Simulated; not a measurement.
# BN: band edges and thermopower

BN, hexagonal, space group P6₃/mmc (No. 194), with a = 2.498 Å and c = 6.636 Å. Bands from the unnamed code (PBEsol, 18 × 18 × 6 k-points) were interpolated to a fine mesh. The curves assume rigid bands and one relaxation time τ for all carriers. The cell is the measured one.

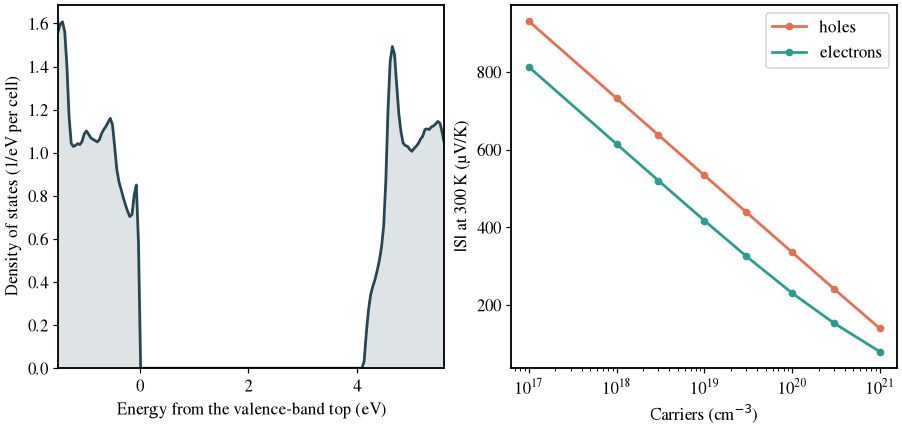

The computed gap is 4.14 eV; gaps from PBEsol are as a rule too small. Within 0.3 eV of the edges of the gap the cell has 0.23 states below and 0.10 above, both spins counted. Where an edge holds more states, the same number of carriers leaves the Fermi level further out of the band, so |S| is larger for holes: 336 against 231 µV/K for electrons at 10²⁰ cm⁻³.

Wall times in the study that this comes from, which may hold more runs than are used here (unnamed code, PBEsol, BN, 4 atoms, cutoff 420 eV), all on 4 threads of Arm Neoverse V2, shared host:

| run | k-mesh | dense mesh | runs | wall time |
| --- | --- | --- | --- | --- |
| SCF | 9×9×4 | – | 1 | 0.4 s |
| SCF | 12×12×4 | – | 1 | 0.57 s |
| SCF, dense-mesh levels and bands, from a saved state | 12×12×4 | 18×18×6 | 1 | 1.3 s |
| SCF and states at listed k-points, from a saved state | 12×12×4 | – | 3 | 0.68 to 1.6 s each |
